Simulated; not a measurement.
# Tc of AlV2C (P6_3/mmc) from its phonons, part 2 of 2

Aim: the phonon-mediated transition temperature of AlV2C (P6_3/mmc) at ambient pressure, over a range of μ*. The cell shown first is a relaxed one, from steps not shown here.

DFT PBE, scalar-relativistic, plane waves, PAW; PAW set soft_1.

So far, log mean phonon energy ħω_log (meV): step 2 (coupling and resistivity: q 3×3×1, k 9×9×2, scattering …) 34.1; step 3 (k-mesh 12×12×2, scattering mesh 18×18×8) 33.8.

**4. Electron–phonon run: q 6×6×1, k 12×12×3, scattering 24×24×8**

The next rung changes the q mesh, which sets the reach of the force constants and couplings; the k mesh of the density and its response; the scattering mesh, which samples the Fermi surface.

input.yaml reads:

```yaml
crystal:
  lattice:
    - [2.9044736777, 0.0, 0.0]
    - [-1.4522368388, 2.5153479895, 0.0]
    - [0.0, 0.0, 13.1338200923]
  atoms:
    - { symbol: Al, position: [0.3333333333, 0.6666666667, 0.25] }
    - { symbol: Al, position: [0.6666666667, 0.3333333333, 0.75] }
    - { symbol: V, position: [0.3333333333, 0.6666666667, 0.5853528486] }
    - { symbol: V, position: [0.6666666667, 0.3333333333, 0.4146471514] }
    - { symbol: V, position: [0.6666666667, 0.3333333333, 0.0853528486] }
    - { symbol: V, position: [0.3333333333, 0.6666666667, 0.9146471514] }
    - { symbol: C, position: [0.0, 0.0, 0.0] }
    - { symbol: C, position: [0.0, 0.0, 0.5] }
kpoints:
  mp_grid: { grid: [12, 12, 3] }
hamiltonian:
  xc: pbe
  pseudopotentials: { kind: paw, paw: { folder: soft_1 } }
scf:
  occupations: { method: methfessel_paxton, width: 0.2 }
output:
  eigenvalues: true
phonons:
  method: dfpt
  qmesh: [6, 6, 1]
  temperatures: { t_max: 1000, t_step: 50 }
  qpath:
    path:
      - [[0.0, 0.0, 0.0], [0.5, 0.0, 0.0], [0.33333333, 0.33333333, 0.0], [0.0, 0.0, 0.0], [0.0, 0.0, 0.5], [0.5, 0.0, 0.5], [0.33333333, 0.33333333, 0.5], [0.0, 0.0, 0.5]]
      - [[0.5, 0.0, 0.5], [0.5, 0.0, 0.0]]
    npoints: 6
  electrical_resistivity:
    mesh: [24, 24, 8]
    temperatures: [20.0, 50.0, 80.0, 100.0, 150.0, 200.0, 273.0, 300.0, 400.0, 500.0, 600.0, 800.0]
  superconductivity: { mesh: [24, 24, 8] }
```

Command:

```
$ dft run input.yaml --threads 16 --pin off --max-ram 92160MiB --backend cuda --events-out ev --progress --plain --runs-dir out --max-vram 78GiB
```

Numbers of over 12 decimals in the logs are rounded to 6 here.

What it wrote:

```text
[...]
Crystal: 8 atoms, lattice volume = 95.953 Å³
Basis set: ecut = 420 eV, 1879 PW (Γ), exchange–correlation on 40×40×180 points (8 copies of the dense FFT grid, shifted against one another)
Bands: 41, of which v1, the nominal top of the filled ones, is band 33 counted from 1 (32 counted from 0)
Symmetry: 24 space group operations
k-points: 38 of 432
[...]
SCF iter   1: F=—  HF=-13233.132859 eV  |F-HF|=—  |Δ(HF+E_count)|=         —  Δρ=9.53e-2  dr2=1.10e1  ethr=3.10e-3  ⟨swp⟩=5.2  Hψ=5282  notcnv=0
[...]
SCF iter   2: F=—  HF=-13230.908980 eV  |F-HF|=—  |Δ(HF+E_count)|=    2.22e0  S|Δr|=    0.00e0  Δρ=2.53e-2  dr2=1.09e0  ethr=3.10e-3  ⟨swp⟩=3.1  Hψ=3482  notcnv=0
[...]
SCF iter  12: F=-13230.770059 eV  HF=-13230.770059 eV  |F-HF|=0.00e0  |Δ(HF+E_count)|=  3.64e-12  S|Δr|=    0.00e0  Δρ=1.96e-8  dr2=3.47e-13  ethr=1.00e-12  ⟨swp⟩=5.9  Hψ=8045  notcnv=0
SCF 1 converged in 12 iterations: F = -13230.770059 eV  dr2 = 3.47e-13
[...]
SCF 2 converged in 12 iterations: F = -13230.770059 eV  dr2 = 3.57e-13
[...]
SCF converged after 12 iterations
[...]
not converged in the mesh (the resistivity at 20 K by 28.96 %; the resistivity at 50 K by 4.30 %; the resistivity at 80 K by 8.45 %; the resistivity at 100 K by 9.70 %; the resistivity at 150 K by 10.67 %; the resistivity at 200 K by 10.82 %; the resistivity at 273 K by 10.71 %; the resistivity at 300 K by 10.62 %; the resistivity at 400 K by 10.14 %; the resistivity at 500 K by 9.47 %; the resistivity at 600 K by  [...]
  vibrations of 36 cells: unjudged by the run; compare a larger repeat
[...]
--- Superconductivity: potentials and phonons of a 6×6×1 supercell ---
           mesh         λ    ħω_log (meV)  μ* declared at (meV)
        24×24×8    0.2767          33.720               42.660
        12×12×4    0.2755          34.136               42.879
  λ by the species' shares of the modes' patterns: Al 0.0695, V 0.1674, C 0.0398
[...]
0.08      0.230         0.233         0.211         0.211         0.241         0.241          0.243
      0.10      0.079         0.080    none_found    none_found    none_found    none_found     none_found
      0.12      0.019         0.019    none_found    none_found    none_found    none_found     none_found
      0.13      0.008         0.008    none_found    none_found    none_found    none_found     none_found
      0.14      0.002         0.003    none_found    none_found    none_found    none_found     none_found
      0.16      0.000         0.000    none_found    none_found    none_found    none_found     none_found
      0.20      0.000         0.000    none_found    none_found    none_found    none_found     none_found
  none_found: no transition down to 0.1 K
[...]
vibrations of 36 cells: unjudged by the run; compare a larger repeat
[...]
```

Run time: 4.6 min. Hardware: 1 × NVIDIA GB200 with 16 threads of Arm Neoverse V2, shared host; peak memory 14 GiB; 29 min of CPU time.

This step gave:

```
zero point energy                                 : 0.5480 eV/cell
highest frequency, solved or plainly interpolated : 713.6 cm⁻¹
Debye temperature (second moment)                 : 768 K
resistivity at 300 K                              : 27.1 μΩ cm, mean of the axes
coupling constant λ                               : 0.2767
density of states at the Fermi level              : 2.603 states/eV a spin and cell
log mean phonon energy ħω_log                     : 33.72 meV
transport coupling constant λ_tr                  : 0.3005, 0.3005, 0.2772 (xx, yy, zz)
Drude plasma energy                               : 4.477, 4.477, 2.262 eV (xx, yy, zz)
resistivity times mean free path                  : 9.311, 9.311, 29.16 × 10⁻¹⁶ Ω m² (xx, yy, zz)
second-moment phonon energy ħω₂                   : 42.66 meV
```

An empty cell: under 1 mK by a formula, or no transition down to the floor of the Eliashberg search. Transition temperatures:

```tsv
μ*	McMillan Tc (K)	Allen–Dynes Tc (K)	isotropic Fermi-surface Tc (K)	isotropic full bandwidth Tc (K)	anisotropic Fermi-surface Tc (K)	anisotropic full bandwidth Tc (K)	anisotropic narrow window Tc (K)
0.08	0.23	0.233	0.211	0.211	0.241	0.241	0.243
0.1	0.0793	0.08	-	-	-	-	-
0.12	0.0189	0.0191	-	-	-	-	-
0.13	0.00756	0.00762	-	-	-	-	-
0.14	0.00249	0.00251	-	-	-	-	-
0.16	-	-	-	-	-	-	-
0.2	-	-	-	-	-	-	-
```

The Eliashberg function α²F has structure finer than the step of the table below, so its rows give means over 5 meV, whole bins alone (the curve runs from 0.346 to 88.3 meV). Peaks (meV: height): α²F 32.2: 0.421, 41.9: 0.162, 44.0: 0.204, 80.7: 0.0953, 84.8: 0.620, 87.6: 0.270; α²F tr 32.9: 0.458, 41.9: 0.211, 44.0: 0.188, 80.7: 0.123, 84.8: 0.929, 87.6: 0.271.

Eliashberg function α²F against phonon energy; means over each step:

```tsv
phonon energy (meV)	α²F	α²F tr
5	9.7e-4	3.0e-4
10	0.00572	0.00242
15	0.0159	0.0101
20	0.0362	0.0278
25	0.0910	0.0899
30	0.199	0.219
35	0.192	0.220
40	0.103	0.130
45	0.104	0.100
50	1.2e-4	1.6e-4
55	0	0
60	0	0
65	0	0
70	0	0
75	0	0
80	0.0403	0.0524
85	0.212	0.265
```

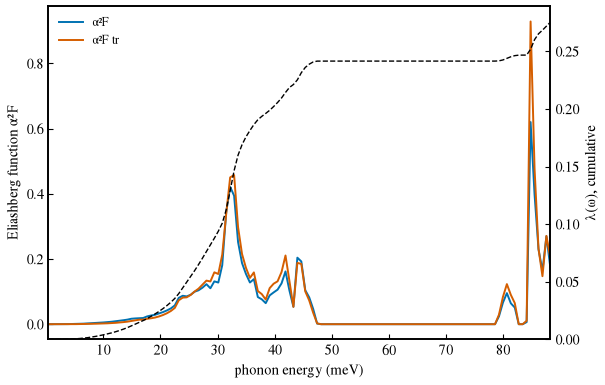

Eliashberg function α²F, plotted against phonon energy. The dashed line is the running λ.

The Eliashberg function α²F has structure finer than the step of the table below, so its rows give means over 5 meV, whole bins alone (the curve runs from 0.346 to 88.3 meV). Peaks (meV: height): α²F 32.2: 0.421, 44.0: 0.204, 84.8: 0.620, 87.6: 0.270; Al 28.0: 0.0427, 32.9: 0.0808, 41.9: 0.0825, 44.0: 0.0437; V 32.2: 0.342, 44.0: 0.159, 84.8: 0.0461; C 80.7: 0.0853, 84.8: 0.574, 87.6: 0.257.

The Eliashberg function α²F by phonon energy; means over each step:

```tsv
phonon energy (meV)	α²F	Al	V	C
5	9.7e-4	2.0e-4	7.2e-4	8.1e-5
10	0.00572	0.00114	0.00412	4.5e-4
15	0.0159	0.00336	0.0113	0.00123
20	0.0362	0.0110	0.0230	0.00226
25	0.0910	0.0376	0.0499	0.00355
30	0.199	0.0421	0.152	0.00512
35	0.192	0.0478	0.140	0.00352
40	0.103	0.0462	0.0555	0.00131
45	0.104	0.0280	0.0758	5.7e-4
50	1.2e-4	2.5e-5	1.0e-4	0
55	0	0	0	0
60	0	0	0	0
65	0	0	0	0
70	0	0	0	0
75	0	0	0	0
80	0.0403	0	0.00414	0.0362
85	0.212	0	0.0145	0.198
```

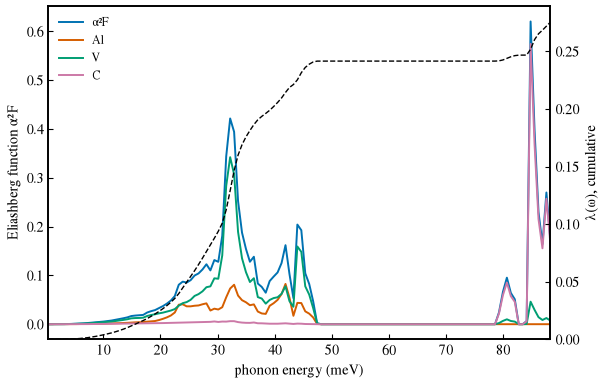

Eliashberg function α²F against phonon energy. The dashed line is the running λ.

**5. What came out**

```
meshes                        : q 6×6×1, k 12×12×3, scattering 24×24×8
coupling constant λ           : 0.277
log mean phonon energy ħω_log : 33.7 meV
Allen–Dynes Tc at μ* = 0.1    : 0.08 K
Allen–Dynes Tc at μ* = 0.13   : 0.00762 K
```

**Reading.** In the last run (PBE, q 6×6×1, k 12×12×3, scattering 24×24×8), with λ = 0.28 and ħω_log = 33.7 meV, Tc at μ* = 0.13 is 0.0076 K by McMillan's formula and 0.0076 K by Allen and Dynes's. The Allen–Dynes value of 0.08 K at μ* = 0.10 falls under a millikelvin at 0.16. The run's transport test calls it not converged in the mesh; ρ(300 K) moves by 11 % in the component that moves most. Over the runs, λ takes the values 0.278, 0.278 and 0.277, in the order shown. The q mesh has one point along an axis, so branches along it are rough.  μ* is a typed number, phonons are harmonic, and spin fluctuations are left out; at μ* = 0.13 McMillan's formula turns 1 % in λ into about 20 % in Tc.

[Logs are printed without paths, hosts, clocks, repeated set-up lines and the standing remarks that a program may print on its own settings, such as how far it seeks lower states.]

[Hosts, paths, dates, database ids (printed as entryN), source tags and the programs' standing remarks are cut or masked in the printed files.]
